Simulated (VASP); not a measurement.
# Bands of CdF₂ along high-symmetry lines

CdF₂ (space group Fm3̄m, No. 225); a = 5.388 Å. These bands were computed with PBE0 in VASP (a plane-wave cutoff of 460 eV and 5 × 5 × 5 k-points). Dots are the computed points. Zero is the top of the valence band.

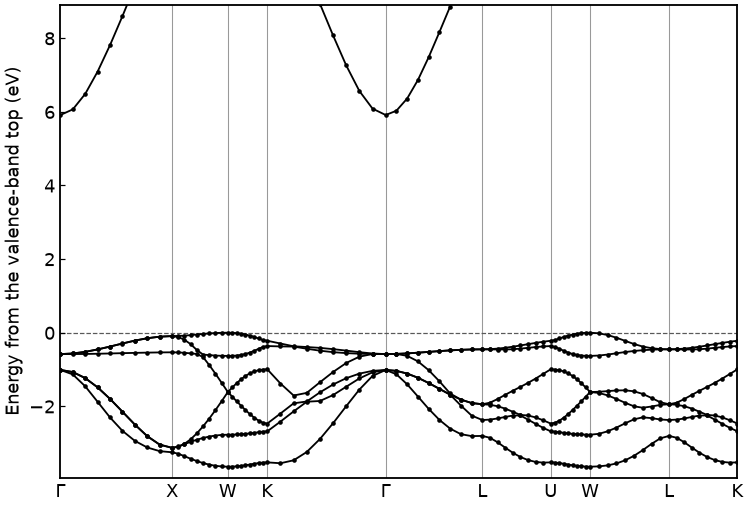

Along this path the valence-band top lies at W and the conduction-band bottom at Γ. That makes an indirect gap of 5.91 eV. Vertical transitions start at 6.50 eV, at Γ. The uppermost set of filled bands, six in number, spans 3.6 eV on these lines. The run leaves out spin–orbit coupling, which splits some of these bands by up to a few tenths of an eV.

Run time: 8.2 min on 4 MPI ranks of Intel Xeon 6975P-C (Granite Rapids), shared host (VASP, SCF and bands, PBE0, CdF2, 3 atoms, k-mesh 5×5×5, cutoff 460 eV).
